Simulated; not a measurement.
# PbO (model structure): what the settings do to the optical spectrum, part 2 of 2

Aim: to see which settings the spectrum of PbO (model structure) depends on, and what each costs. The cell was made here by substitution or stacking, whether or not such a phase is known.

DFT, PBE, plane-wave PAW, default files, scalar-relativistic, independent-particle optical response without local fields.

So far. Step 4 (Line width, 0.03 eV): The static polarisability stays at 2.86 Å, the least direct gap stays at 2.58 eV, the onset stays at 2.58 eV and the strongest peak goes from 3.72 to 3.70 eV, at about the same cost.

## (7) Open boundary along the normal

Images of the sheet along the normal can still act on each other, so their distance or their coupling is changed.

input.yaml

```yaml
crystal:
  lattice:
    - [3.7537475573, 0.0, 0.0]
    - [0.0, 3.5824368916, 0.0]
    - [0.0, 0.0, 17.74]
  atoms:
    - { symbol: Pb, position: [-0.0516505991, 0.0, 0.5770873861] }
    - { symbol: Pb, position: [0.4483494009, 0.5, 0.4229126139] }
    - { symbol: O, position: [0.3279375991, 0.5, 0.5469033318] }
    - { symbol: O, position: [0.8279375991, 0.0, 0.4530966682] }
  periodic: [true, true, false]
kpoints:
  mp_grid: { grid: [7, 8, 1] }
scf:
  occupations: { method: fixed }
hamiltonian:
  xc: pbe
  pseudopotentials: { kind: paw }
output:
  optics:
    e_range: [0, 12]
    de: 0.05
    sigma: 0.1
    nscf_kmesh: { grid: [12, 14, 1] }
    bands: { spectra_wanted_up_to: 12 }
```

On the command line:

```
dft run input.yaml --threads 4 --pin off --max-ram 8192MiB --backend cpu --events-out ev --progress --plain --runs-dir out
```

Numbers of over 12 decimals in the logs are rounded to 6 here.

Output:

```text
[...]
Crystal: 4 atoms, lattice volume = 393.612 Å³
Basis set: ecut = 420 eV, 7651 PW (Γ)
Bands: 24, of which v1, the nominal top of the filled ones, is band 20 counted from 1 (19 counted from 0)
[...]
k-points: 20 of 56 (time reversal used)
[...]
SCF 1 converged in 9 iterations: F = -24946.945815 eV  dr2 = 7.06e-12
[...]
SCF converged after 9 iterations
Free energy (F): -24946.945815 eV
[...]
Fermi energy:    -4.801492 eV
[...]
(head of the table of spectra)
# eps_inf(xx yy zz) = 2.226200 2.329923 1.952593
# eps_inf_bands = all
# eps_inf_summed_bands(xx yy zz) = 2.169695 2.274282 1.895701
# eps_inf_completed(xx yy zz) = 2.226200 2.329923 1.952593
# k_sum = mesh_cells
# eps2_relative_error = 0.0010
# eps_inf_relative_error = 0.0041
# f_sum_n_eff(xx yy zz) = 18.234134 18.460927 18.216434 of n_electrons = 40.000000
# f_sum_n_eff_momentum_only(xx yy zz) = 13.907310 14.042836 13.961252
# n_bands = 70
# n_bands_set_by = photon_energy
# valid_up_to_ev = 18.062988
# evaluated_top_ev = 37.400000
# all_electron_strengths = true
# band_completion = completed
# lanczos_steps = 9
# wanted_up_to_ev = 12.000000
# change_inside_cells = 0.0008 (estimated)
```

Elapsed: 1.7 min, on 4 threads of AMD EPYC 7R43, shared host; peak memory 2.1 GiB.

Numbers from this step:

| Item | Value |
| --- | --- |
| static polarisability along x | 2.856 Å |
| onset (0.5 % absorbance, or the direct gap if higher) | 2.585 eV |
| strongest absorbance peak | 3.719 eV |
| peak absorbance | 14.72 % |
| least direct gap on the mesh | 2.585 eV |
| bands summed | 70 |
| spectra valid up to | 18.06 eV |
| program's estimate of the k-sum error in Im epsilon | 0.1 % |
| electrons in the f-sum | 18.23 |

The absorbance of the free sheet, E ∥ x has structure finer than the step of the table below, so its rows give means over 1 eV, whole bins alone (the curve runs from 0 to 12 eV). Peaks (eV: height): base run 3.7: 14.6, 4.6: 9.07, 5.7: 14.1, 7.2: 12.0, 10.1: 9.34; open boundary along the normal 3.7: 14.6, 4.6: 9.12, 5.7: 13.7, 7.2: 12.4, 10.1: 9.63.

The runs together, line E ∥ x. The absorbance of the free sheet, E ∥ x by photon energy; means over each step:

| photon energy (eV) | base run (%) | open boundary along the normal (%) |
| --- | --- | --- |
| 1 | 0 | 0 |
| 2 | 0.0233 | 0.0233 |
| 3 | 4.94 | 4.94 |
| 4 | 9.83 | 9.82 |
| 5 | 7.80 | 7.84 |
| 6 | 9.30 | 9.26 |
| 7 | 10.4 | 10.5 |
| 8 | 7.45 | 7.48 |
| 9 | 5.95 | 5.70 |
| 10 | 7.32 | 7.43 |
| 11 | 4.96 | 5.02 |

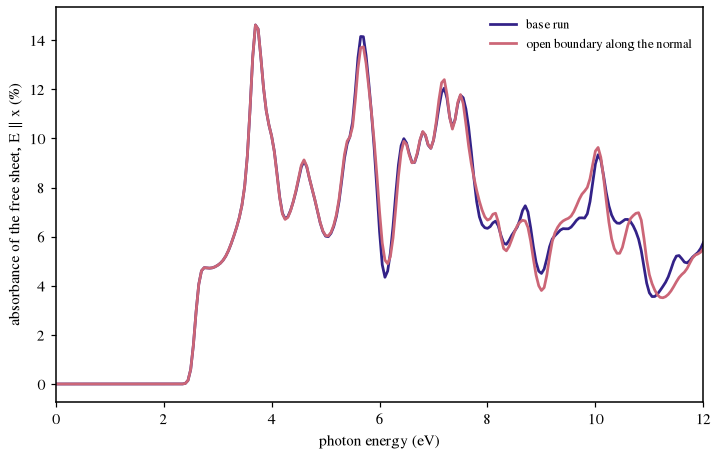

Absorbance of the free sheet, E ∥ x, plotted against photon energy.

The static polarisability stays at 2.86 Å, the least direct gap stays at 2.58 eV, the onset stays at 2.58 eV and the strongest peak stays at 3.72 eV, at 2.2 times the base run's time.

## (8) Uniaxial strain, x -4.0 %

input.yaml, the sections that differ from step 7:

```yaml
crystal:
  lattice:
    - [3.603597655, 0.0, 0.0]
    - [0.0, 3.5824368916, 0.0]
    - [0.0, 0.0, 17.74]
  atoms:
    - { symbol: Pb, position: [-0.0516505991, 0.0, 0.5770873861] }
    - { symbol: Pb, position: [0.4483494009, 0.5, 0.4229126139] }
    - { symbol: O, position: [0.3279375991, 0.5, 0.5469033318] }
    - { symbol: O, position: [0.8279375991, 0.0, 0.4530966682] }
output:
  optics:
    e_range: [0, 12]
    de: 0.05
    sigma: 0.1
    nscf_kmesh: { grid: [14, 14, 1] }
    bands: { spectra_wanted_up_to: 12 }
# kpoints, scf, hamiltonian: as in step 7
```

Output:

```text
[...]
Crystal: 4 atoms, lattice volume = 229.017 Å³
Basis set: ecut = 420 eV, 4433 PW (Γ)
Bands: 24, of which v1, the nominal top of the filled ones, is band 20 counted from 1 (19 counted from 0)
[...]
k-points: 20 of 56 (time reversal used)
[...]
SCF 1 converged in 9 iterations: F = -24946.904753 eV  dr2 = 5.16e-12
[...]
SCF converged after 9 iterations
Free energy (F): -24946.904753 eV
[...]
Fermi energy:    -0.441489 eV
[...]
(head of the table of spectra)
# eps_inf(xx yy zz) = 3.101336 3.247942 2.589301
# eps_inf_bands = all
# eps_inf_summed_bands(xx yy zz) = 3.002878 3.152171 2.490628
# eps_inf_completed(xx yy zz) = 3.101336 3.247942 2.589301
# k_sum = mesh_cells
# eps2_relative_error = 0.0009
# eps_inf_relative_error = 0.0039
# f_sum_n_eff(xx yy zz) = 18.158234 18.441140 18.128302 of n_electrons = 40.000000
# f_sum_n_eff_momentum_only(xx yy zz) = 13.774780 14.058376 13.881567
# n_bands = 56
# n_bands_set_by = photon_energy
# valid_up_to_ev = 17.391829
# evaluated_top_ev = 37.200000
# all_electron_strengths = true
# band_completion = completed
# lanczos_steps = 11
# wanted_up_to_ev = 12.000000
# change_inside_cells = 0.0021 (estimated)
```

Elapsed: 48 s, on 4 threads; peak memory 1.6 GiB.

This step gave:

```
static polarisability along x                         : 2.966 Å
onset (0.5 % absorbance, or the direct gap if higher) : 2.456 eV
strongest absorbance peak                             : 5.896 eV
peak absorbance                                       : 14.01 %
least direct gap on the mesh                          : 2.456 eV
bands summed                                          : 56
spectra valid up to                                   : 17.39 eV
program's estimate of the k-sum error in Im epsilon   : 0.09 %
electrons in the f-sum                                : 18.16
```

The atoms keep their fractional positions in the strained cell; they aren't relaxed.

The absorbance of the free sheet, E ∥ x has structure finer than the step of the table below, so its rows give means over 1 eV, whole bins alone (the curve runs from 0 to 12 eV). Peaks (eV: height): base run 3.7: 14.6, 4.6: 9.07, 5.7: 14.1, 7.2: 12.0, 10.1: 9.34; uniaxial strain, x -4.0 % 3.8: 12.8, 5.9: 14.0, 6.7: 10.6, 8.0: 11.2, 9.1: 9.12, 10.2: 9.38.

The runs together, line E ∥ x. Absorbance of the free sheet, E ∥ x against photon energy; means over each step:

| photon energy (eV) | base run (%) | uniaxial strain, x -4.0 % (%) |
| --- | --- | --- |
| 1 | 0 | 0 |
| 2 | 0.0233 | 0.291 |
| 3 | 4.94 | 5.16 |
| 4 | 9.83 | 9.65 |
| 5 | 7.80 | 7.82 |
| 6 | 9.30 | 8.92 |
| 7 | 10.4 | 9.90 |
| 8 | 7.45 | 9.21 |
| 9 | 5.95 | 7.74 |
| 10 | 7.32 | 7.84 |
| 11 | 4.96 | 5.10 |

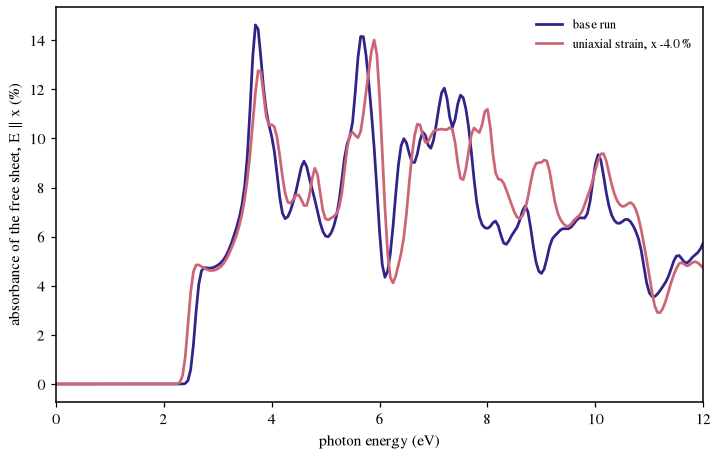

Absorbance of the free sheet, E ∥ x, plotted against photon energy.

The static polarisability goes from 2.86 to 2.97 Å, the least direct gap goes from 2.58 to 2.46 eV, the onset goes from 2.58 to 2.46 eV and the strongest peak, at 3.72 eV before, now lies at 5.90 eV (another peak of like height takes the lead), at about the same cost.

## (9) Runs side by side

Missteps, static runs and runs along another axis are left out of this table.

Times are for 4 threads of AMD EPYC 7R43, shared host. Results by setting:

| no. | run | strongest absorbance peak (eV) | static polarisability along x (Å) | onset (0.5 % absorbance, or the direct gap if higher) (eV) | time | memory (GiB) |
| --- | --- | --- | --- | --- | --- | --- |
| 1 | spectrum | 3.719 | 2.856 | 2.585 | 46 s | 1.6 |
| 2 | line width, 0.03 eV | 3.703 | 2.855 | 2.585 | 49 s | 1.6 |
| 3 | biaxial strain, x -4.0 %, y -4.0 % | 6.013 | 2.943 | 2.634 | 46 s | 1.5 |
| 4 | open boundary along the normal | 3.719 | 2.856 | 2.585 | 1.7 min | 2.1 |
| 5 | uniaxial strain, x -4.0 % | 5.896 | 2.966 | 2.456 | 48 s | 1.6 |

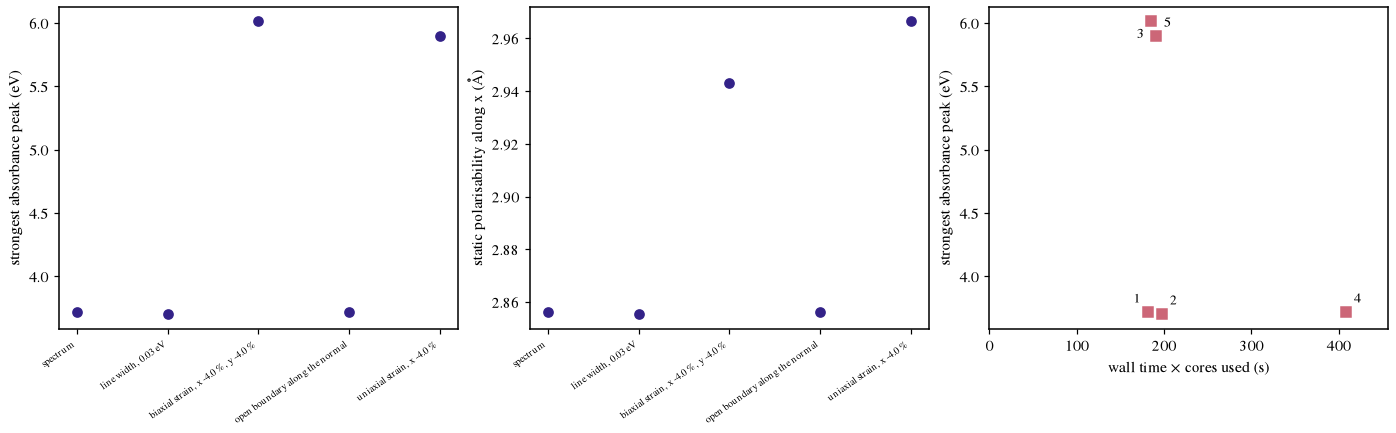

The series as plots; the last panel sets the first result against cost, with the runs numbered as in the table.

## (10) Summary of results

```
static polarisability along x                         : 2.86 Å
onset (0.5 % absorbance, or the direct gap if higher) : 2.58 eV
strongest absorbance peak                             : 3.72 eV
peak absorbance                                       : 14.7 %
```

What this shows: The static polarisability, missteps apart, moves most in “uniaxial strain, x -4.0 %” (+4 %) and “biaxial strain, x -4.0 %, y -4.0 %” (+3 %). It changes by under 1 % in “line width, 0.03 eV” and “open boundary along the normal”. Lines 0.1 eV wide carry a tail of absorption under the direct gap, past the threshold already at 2.49 eV. Excitons and phonon-assisted transitions are missing, and so are local fields; PBE gaps are as a rule too small, which pulls the onset down and the polarisability up, while the missing spin-orbit coupling works the other way with such heavy atoms. In the base run ε includes the program's bounded estimate of what the bands above those summed add. Spin-orbit coupling is left out although heavy atoms are present. In the base run the cell is 17.7 Å high, and the in-plane polarisability is (ε − 1) times that height over 4π; a run in another cell uses its own height.

[Logs are printed without paths, hosts, clocks, repeated set-up lines and the standing remarks that a program may print on its own settings, such as how far it seeks lower states.]

[Hosts, paths, dates, database ids (printed as entryN), source tags and the programs' standing remarks are cut or masked in the printed files.]
